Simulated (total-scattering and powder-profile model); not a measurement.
# A simulated diffractometer scan of MgFe₂O₄

Magnesioferrite (MgFe₂O₄) (space group Fd3̄m, No. 227); a = 8.360 Å. The scan is simulated, not measured: kinematic lines for Cu Kα₁ radiation, an instrument's peak width, crystallites of 25 nm, a background and counting noise; each point is the mean of 12 steps.

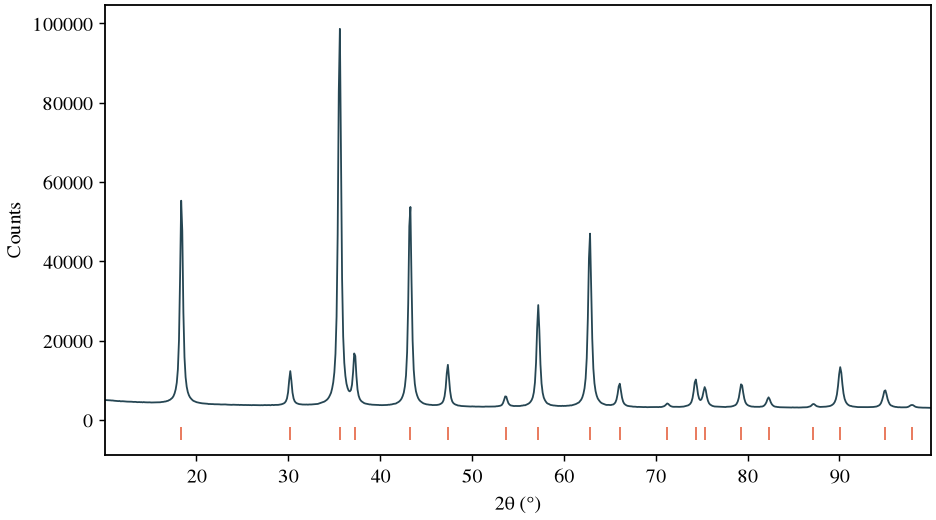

The ticks mark the lines that reach 0.4 % of the strongest; all 16 that reach 3 % of the strongest form maxima of their own. The highest peak, at 35.59°, is (311) with d = 2.521 Å.
